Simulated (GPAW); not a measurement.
# CsPbF3 (Pm-3m): G0W0 on several meshes in GPAW

How does the mesh move the gap of CsPbF3 (Pm-3m)?

Program: GPAW 26.7.0. Level of theory: LDA and many-body steps on it, plane waves. Results are calculated unless marked as measured.

**1. Starting point**

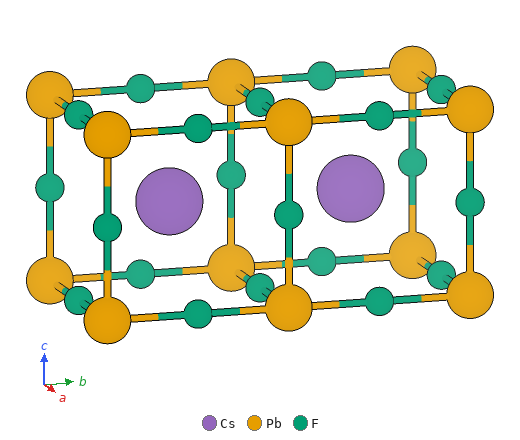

Start, viewed slightly off an axis; caesium purple, lead orange, fluorine teal. 1×2×1 cells are drawn. Some periodic images of atoms are drawn too.

Coordinates:

```xyz
5
Lattice="4.7748 0.0000 0.0000 0.0000 4.7748 0.0000 0.0000 0.0000 4.7748" Properties=species:S:1:pos:R:3 pbc="T T T"
Cs    2.3874    2.3874    2.3874
Pb    0.0000    0.0000    0.0000
F     2.3874    0.0000    0.0000
F     0.0000    2.3874    0.0000
F     0.0000    0.0000    2.3874
```

The cell and positions come from the Crystallography Open Database and are kept as given unless a step says otherwise. Spin-orbit coupling is left out unless a step names it.

**2. Empty states on the mesh, 2×2×2 mesh, 376 bands**

This step: GPAW 26.7.0; DFT, LDA, plane waves, PAW.

The sums over transitions need many empty states on a uniform mesh; this step solves for them.

The input, run.py:

```python
import json
import numpy as np
from gpaw.mpi import world
from gpaw import GPAW

calc = GPAW('gs.gpw').fixed_density(kpts={'size': (2, 2, 2), 'gamma': True},
    parallel={'domain': 1, 'band': 1},
    txt='nscf.txt')
calc.diagonalize_full_hamiltonian(nbands=376)
calc.write('full.gpw', mode='all')
res = {}
kpts = calc.get_ibz_k_points()
res['kpts'] = kpts
res['eigenvalues'] = [calc.get_eigenvalues(kpt=k) for k in range(len(kpts))]
res['n_electrons'] = calc.get_number_of_electrons()

if world.rank == 0:
    with open('result.json', 'w') as f:
        json.dump(res, f, default=lambda x: x.tolist())
```

The run is started by

```bash
> mpirun -n 4 gpaw python run.py
```

Numbers of over 12 decimals in the logs are rounded to 6 here.

Log:

```text
Diagonalizing LCAO Hamiltonian
Converting LCAO to pw mode
convergence criteria:
- Maximum integral of absolute [eigenst]ate change: 4e-08 eV^2 / valence electron
maximum number of iterations: 100

SCF iterations
|iter     |     time |      energy | eigst |  dens |
|iter:   1|  |             | +1.19 |       |
|iter:   2|  |             | +0.71 |       |
|iter:   3|  |             | -0.47 |       |
[...]
|iter:  17|  |             | -7.17 |       |
|iter:  18|  |             | -7.26 |       |
|iter:  19|  |             | -7.46c|       |
SCF steps: 19
  __  _  _
 | _ |_)|_||  |
 |__||  | ||/\| - 26.7.0

Input parameters:
  mode=PW(ecut=600.0),
  convergence={'density': 1e-06, 'bands': -3},
  gpts=array([27, 27, 27]),
  kpts=MonkhorstPack(size=(2, 2, 2), gamma=True),
  maxiter=100,
  nbands=30,
  occupations=Occupations(name='fermi-dirac', width=0.001, fixmagmom=False),
  parallel={'domain': 1, 'band': 1},
  xc=XC(name='LDA')
Matrix size: 3695x3695
# Writing to full.gpw (mode='all')
  [... matrices ...]

timing:  # [seconds]
  Total: 48.670  # ━━━━━━━━━━━━━━━━━━━━━━━━━━━━━━━━━━━━━━━━━━━━━━━━━━━━━━━━━━
```

It took 55 s on 4 MPI ranks of Arm Neoverse V1, shared host; peak memory 4.1 GiB; 3.7 min of CPU time.

This step gave:

```yaml
gap: 2.393 eV
k_of_the_valence_top: 0.5, 0.5, 0.5
k_of_the_conduction_bottom: 0.5, 0.5, 0.5
least_direct_gap: 2.393 eV
k_points_computed: 4
lowest_point_of_the_top_converged_band_above_the_valence_top: 117.6330 eV
```

On this mesh the gap is 2.393 eV.

**3. 2×2×2**

Now the one-shot GW correction: screening in the RPA, then the self-energy of the levels asked for.

This step: G0W0 on LDA, plane waves, PAW.

The input, run.py:

```python
import json
import numpy as np
from gpaw.mpi import world
from gpaw.response.g0w0 import G0W0

gw = G0W0('full.gpw',
    filename='gw',
    kpts=[0, 3],
    bands=(20, 24),
    ecut=39,
    nbands=60,
    integrate_gamma='WS',
    ppa=True)
gw.calculate()
res = {mode: {k: v for k, v in r.items() if k != 'sigma_eskwn'}
       for mode, r in gw.all_results.items()}

if world.rank == 0:
    with open('result.json', 'w') as f:
        json.dump(res, f, default=lambda x: x.tolist())
```

The run is started by

```bash
> mpirun -n 4 gpaw python run.py
```

Log:

```text
Using integrator: PointIntegrator
FrequencyGridDescriptor(from 0.000+0.000j to 0.000+27.211j eV, 2 points)
Nonperiodic BCs:  [False False False]
Using integrator: PointIntegrator
FrequencyGridDescriptor(from 0.000+0.000j to 0.000+27.211j eV, 2 points)
Nonperiodic BCs:  [False False False]
  ___  _ _ _
 |   || | | |
 | | || | | |
 |__ ||_____|
 |___|

BZ k-points: Symmetries present (total): 48

  [... matrices ...]
8 k-points: 2 x 2 x 2 Monkhorst-Pack grid + [1/4,1/4,1/4]
4 k-points in the irreducible part of the Brillouin zone
       k-points in crystal coordinates                weights
   0:     0.00000000    0.00000000    0.00000000          1/8
   1:     0.50000000    0.00000000    0.00000000          3/8
   2:     0.50000000    0.50000000    0.00000000          3/8
   3:     0.50000000    0.50000000    0.50000000          1/8

Distributing spins, k-points and bands (1 x 2 x 4) over 4 processes
Number of blocks: 1

Quasi particle states:
k-points (IBZ indices): [0, 3]
Band range: (20, 24)
  [... matrices ...]
Computational parameters:
Plane wave cut-off: 39 eV
Number of bands: 60
Coulomb cutoff: None
Broadening: 0.1 eV

fxc modes: GW
Kernel: RPA
Using Godby-Needs plasmon-pole approximation:
  Fitting energy: i*E0, E0 = 1.000 Hartree
Summing all q:

Calculating screened Coulomb potential
No Coulomb truncation
FrequencyGridDescriptor(from 0.000+0.000j to 0.000+27.211j eV, 2 points)
Removing empty qpoint cache files...

Calculating chi0 body with:
    Ground state adapter containing:
    Number of spins: 1
    Number of kpoints: 8
    Number of irreducible kpoints: 4
    Number of completely occupied states: 22
    Number of partially occupied states: 22
    Occupied states memory: 6.607452 M / cpu

    Linear response parametrization:
    q_c: [0.0, 0.0, 0.0]
    Number of frequency points: 2
    Planewave cutoff: 39.0
    Number of bands: 60
    Number of planewaves: 57
    Broadening (eta): 1e-06
    comm.size: 4
    kncomm.size: 4
    blockcomm.size: 1

    Memory estimate of potentially large arrays:
        chi0_wGG: 0.099152 M / cpu
Integrating chi0 body.

Symmetries of q_c:
    Direct symmetries (Uq -> q): 48
    Indirect symmetries (TUq -> q): 0
In total 48 allowed symmetries.

  [... matrices ...]
4 groups of equivalent kpoints. 50.0% reduction.

Integral kind: response function
Integrating chi0 head and wings.

Symmetries of q_c:
    Direct symmetries (Uq -> q): 48
    Indirect symmetries (TUq -> q): 0
In total 48 allowed symmetries.

  [... matrices ...]
4 groups of equivalent kpoints. 50.0% reduction.

Integral kind: response function wings

Calculating chi0 body with:
    Ground state adapter containing:
    Number of spins: 1
    Number of kpoints: 8
    Number of irreducible kpoints: 4
    Number of completely occupied states: 22
    Number of partially occupied states: 22
    Occupied states memory: 6.607452 M / cpu

    Linear response parametrization:
[... the further q-points ...]

Results:
f:      Occupation numbers
eps:     KS-eigenvalues [eV]
vxc:     KS vxc [eV]
exx:     Exact exchange [eV]
sigma:   Self-energies [eV]
dsigma:  Self-energy derivatives
Z:       Renormalization factors
qp:      QP-energies [eV]

k-point 0 (0): (0.000, 0.000, 0.000)                GW
band       f     eps     vxc     exx   sigma  dsigma       Z      qp
                                                                   GW
  20   1.000   0.255 -22.963 -30.298   5.363  -0.305   0.766  -1.255
  21   1.000   0.255 -22.963 -30.298   5.365  -0.305   0.766  -1.255
  22   0.000   8.176  -9.773  -4.852  -3.137  -0.164   0.859   9.707
  23   0.000   8.387  -8.750  -4.052  -2.974  -0.163   0.860   9.869

k-point 1 (3): (0.500, 0.500, 0.500)                GW
band       f     eps     vxc     exx   sigma  dsigma       Z      qp
                                                                   GW
  20   1.000   0.419 -23.268 -30.767   5.440  -0.306   0.765  -1.156
  21   1.000   4.044 -24.256 -27.890   3.137  -0.236   0.809   3.642
  22   0.000   6.437 -11.834  -7.075  -2.760  -0.176   0.850   8.136
  23   0.000   6.437 -11.834  -7.075  -2.761  -0.176   0.850   8.135
```

The job ended after 8.3 s (4 MPI ranks; peak memory 1.4 GiB; 33 s of CPU time).

Numbers from this step:

```
G0W0 gap on the points computed              : 4.494 eV
least direct G0W0 gap on the computed points : 4.494 eV
Z at the valence top                         : 0.8089
Z at the conduction bottom                   : 0.8504
starting gap on the mesh                     : 2.393 eV
k of the valence top                         : 0.5, 0.5, 0.5
k of the conduction bottom                   : 0.5, 0.5, 0.5
```

The gap on the mesh goes from 2.39 eV to 4.49 eV, a correction of +2.10 eV.

**4. Empty states on the mesh, 4×4×4 mesh, 70 bands**

This step: DFT, LDA, plane waves, PAW.

The input, run.py:

```python
import json
import numpy as np
from gpaw.mpi import world
from gpaw import GPAW

calc = GPAW('gs.gpw').fixed_density(kpts={'size': (4, 4, 4), 'gamma': True},
    nbands=81,
    convergence={'bands': 70},
    txt='nscf.txt')
calc.write('full.gpw', mode='all')
res = {}
kpts = calc.get_ibz_k_points()
res['kpts'] = kpts
res['eigenvalues'] = [calc.get_eigenvalues(kpt=k) for k in range(len(kpts))]
res['n_electrons'] = calc.get_number_of_electrons()

if world.rank == 0:
    with open('result.json', 'w') as f:
        json.dump(res, f, default=lambda x: x.tolist())
```

The run is started by

```bash
> mpirun -n 4 gpaw python run.py
```

Log:

```text
Diagonalizing LCAO Hamiltonian
Converting LCAO to pw mode
convergence criteria:
- Maximum integral of absolute [eigenst]ate change: 4e-08 eV^2 / valence electron
maximum number of iterations: 100

SCF iterations
|iter     |     time |      energy | eigst |  dens |
|iter:   1|  |             | +3.62 |       |
|iter:   2|  |             | +2.37 |       |
|iter:   3|  |             | +1.41 |       |
[...]
|iter:  14|  |             | -6.70 |       |
|iter:  15|  |             | -7.10 |       |
|iter:  16|  |             | -7.57c|       |
SCF steps: 16
  __  _  _
 | _ |_)|_||  |
 |__||  | ||/\| - 26.7.0

Input parameters:
  mode=PW(ecut=600.0),
  convergence={'bands': 70},
  gpts=array([27, 27, 27]),
  kpts=MonkhorstPack(size=(4, 4, 4), gamma=True),
  maxiter=100,
  nbands=81,
  occupations=Occupations(name='fermi-dirac', width=0.001, fixmagmom=False),
  parallel={},
  xc=XC(name='LDA')
# Writing to full.gpw (mode='all')
  [... matrices ...]

timing:  # [seconds]
  Total: 0.069  # ━━━━━━━━━━━━━━━━━━━━━━━━━━━━━━━━━━━━━━━━━━━━━━━━━━━━━━━━━━━
```

Run time: 27 s. Hardware: 4 MPI ranks; peak memory 0.79 GiB; 1.8 min of CPU time.

This step gave:

- gap: 2.393 eV
- k of the valence top: 0.5, 0.5, 0.5
- k of the conduction bottom: 0.5, 0.5, 0.5
- least direct gap: 2.393 eV
- k points computed: 10
- lowest point of the top converged band, above the valence top: 29.04 eV

On this mesh the gap is 2.393 eV.

**5. 4×4×4**

This step: G0W0 on LDA, plane waves, PAW.

The input, run.py:

```python
import json
import numpy as np
from gpaw.mpi import world
from gpaw.response.g0w0 import G0W0

gw = G0W0('full.gpw',
    filename='gw',
    kpts=[0, 9],
    bands=(20, 24),
    ecut=39,
    nbands=60,
    integrate_gamma='WS',
    ppa=True)
gw.calculate()
res = {mode: {k: v for k, v in r.items() if k != 'sigma_eskwn'}
       for mode, r in gw.all_results.items()}

if world.rank == 0:
    with open('result.json', 'w') as f:
        json.dump(res, f, default=lambda x: x.tolist())
```

The run is started by

```bash
> mpirun -n 4 gpaw python run.py
```

Log:

```text
Using integrator: PointIntegrator
FrequencyGridDescriptor(from 0.000+0.000j to 0.000+27.211j eV, 2 points)
Nonperiodic BCs:  [False False False]
Using integrator: PointIntegrator
FrequencyGridDescriptor(from 0.000+0.000j to 0.000+27.211j eV, 2 points)
Nonperiodic BCs:  [False False False]
  ___  _ _ _
 |   || | | |
 | | || | | |
 |__ ||_____|
 |___|

BZ k-points: Symmetries present (total): 48

  [... matrices ...]
64 k-points: 4 x 4 x 4 Monkhorst-Pack grid + [1/8,1/8,1/8]
10 k-points in the irreducible part of the Brillouin zone
       k-points in crystal coordinates                weights
   0:     0.00000000    0.00000000    0.00000000          1/64
   1:     0.25000000    0.00000000    0.00000000          6/64
   2:     0.25000000    0.25000000    0.00000000         12/64
[...]
8:     0.50000000    0.50000000    0.25000000          6/64
   9:     0.50000000    0.50000000    0.50000000          1/64

Distributing spins, k-points and bands (1 x 2 x 4) over 4 processes
Number of blocks: 1

Quasi particle states:
k-points (IBZ indices): [0, 9]
Band range: (20, 24)
  [... matrices ...]
Computational parameters:
Plane wave cut-off: 39 eV
Number of bands: 60
Coulomb cutoff: None
Broadening: 0.1 eV

fxc modes: GW
Kernel: RPA
Using Godby-Needs plasmon-pole approximation:
  Fitting energy: i*E0, E0 = 1.000 Hartree
Summing all q:

Calculating screened Coulomb potential
No Coulomb truncation
FrequencyGridDescriptor(from 0.000+0.000j to 0.000+27.211j eV, 2 points)
Removing empty qpoint cache files...

Calculating chi0 body with:
    Ground state adapter containing:
    Number of spins: 1
    Number of kpoints: 64
    Number of irreducible kpoints: 10
    Number of completely occupied states: 22
    Number of partially occupied states: 22
[...]
q_c: [0.0, 0.0, 0.0]
    Number of frequency points: 2
    Planewave cutoff: 39.0
    Number of bands: 60
    Number of planewaves: 57
    Broadening (eta): 1e-06
    comm.size: 4
    kncomm.size: 4
    blockcomm.size: 1

    Memory estimate of potentially large arrays:
        chi0_wGG: 0.099152 M / cpu
Integrating chi0 body.

Symmetries of q_c:
    Direct symmetries (Uq -> q): 48
    Indirect symmetries (TUq -> q): 0
In total 48 allowed symmetries.

  [... matrices ...]
10 groups of equivalent kpoints. 84.375% reduction.

Integral kind: response function
Integrating chi0 head and wings.

Symmetries of q_c:
    Direct symmetries (Uq -> q): 48
    Indirect symmetries (TUq -> q): 0
In total 48 allowed symmetries.

  [... matrices ...]
10 groups of equivalent kpoints. 84.375% reduction.

Integral kind: response function wings

Calculating chi0 body with:
    Ground state adapter containing:
    Number of spins: 1
    Number of kpoints: 64
    Number of irreducible kpoints: 10
    Number of completely occupied states: 22
    Number of partially occupied states: 22
    Occupied states memory: 6.607452 M / cpu

[... the further q-points ...]

Results:
f:      Occupation numbers
eps:     KS-eigenvalues [eV]
vxc:     KS vxc [eV]
exx:     Exact exchange [eV]
sigma:   Self-energies [eV]
dsigma:  Self-energy derivatives
Z:       Renormalization factors
qp:      QP-energies [eV]

k-point 0 (0): (0.000, 0.000, 0.000)                GW
band       f     eps     vxc     exx   sigma  dsigma       Z      qp
                                                                   GW
  20   1.000   0.255 -22.963 -30.276   5.328  -0.301   0.769  -1.271
  21   1.000   0.255 -22.963 -30.276   5.328  -0.301   0.769  -1.271
  22   0.000   8.176  -9.773  -4.867  -2.929  -0.148   0.871   9.898
[...]
k-point 1 (9): (0.500, 0.500, 0.500)                GW
band       f     eps     vxc     exx   sigma  dsigma       Z      qp
                                                                   GW
[...]
22   0.000   6.437 -11.834  -7.294  -2.492  -0.163   0.860   8.198
  23   0.000   6.437 -11.834  -7.294  -2.492  -0.163   0.860   8.198
```

Run time: 36 s. Hardware: 4 MPI ranks; peak memory 1.8 GiB; 2.4 min of CPU time.

Numbers from this step:

| Property | Result |
| --- | --- |
| G0W0 gap on the points computed | 4.336 eV |
| least direct G0W0 gap on the computed points | 4.336 eV |
| Z at the valence top | 0.8150 |
| Z at the conduction bottom | 0.8597 |
| starting gap on the mesh | 2.393 eV |
| k of the valence top | 0.5, 0.5, 0.5 |
| k of the conduction bottom | 0.5, 0.5, 0.5 |

Against G0W0 in GPAW (2×2×2 mesh, 60 bands, screening to 39 eV, Godby-Needs plasmon pole), the gap moves by −0.157 eV.

**6. Side by side**

Times are wall times on 4 MPI ranks of Arm Neoverse V1, shared host, good to a factor of about two.

```csv
run,mesh,bands,screening cutoff (eV),DFT gap (eV),gap on the mesh (eV),direct (eV),time
2×2×2,2×2×2,60,39,2.393,4.494,4.494,8.3 s
4×4×4,4×4×4,60,39,2.393,4.336,4.336,36 s
```

**7. Results**

```
2×2×2        : 4.494 eV
4×4×4        : 4.336 eV
known limits : not at the basis limit; no spin-orbit coupling; coarse k mesh
```

4×4×4: −0.157 eV against 2×2×2. Bands and cutoff are finite, so the gap is not at the basis limit. The miss can reach some tenths of an eV and take either sign; the mesh is an error of its own. These stock PAW sets were not made for GW. In the G0W0 runs levels were corrected at 2 k points alone, so a gap called «on the mesh» is the least over those, and an edge elsewhere would be missed. The 2×2×2 mesh is coarse for this cell, which bears on the long-range parts of exchange and screening. Mesh or cutoff lie under what a gap needs, so these runs test behaviour and cost; their gaps are not to be quoted. Where an edge is built on 6p states of lead, bismuth or thallium, scalar-relativistic gaps usually stand too wide, by a few tenths to over one eV. This is the ideal cubic cell; many perovskites, halides above all, are cubic only on average, and local tilts or off-centring can widen the gap. The many-body steps are scalar-relativistic: spin-orbit coupling is not in them.

[Paths, hosts, dates, memory and timing lines, banners, echoed tables and standing remarks are left out of the program output.]

[Logs are printed without paths, hosts, clocks, repeated set-up lines and the standing remarks that a program may print on its own settings, such as how far it seeks lower states.]

[Runs of the session that timed out or met a known fault of the program may be left out.]

[Hosts, paths, dates, database ids (printed as entryN), source tags and the programs' standing remarks are cut or masked in the printed files.]
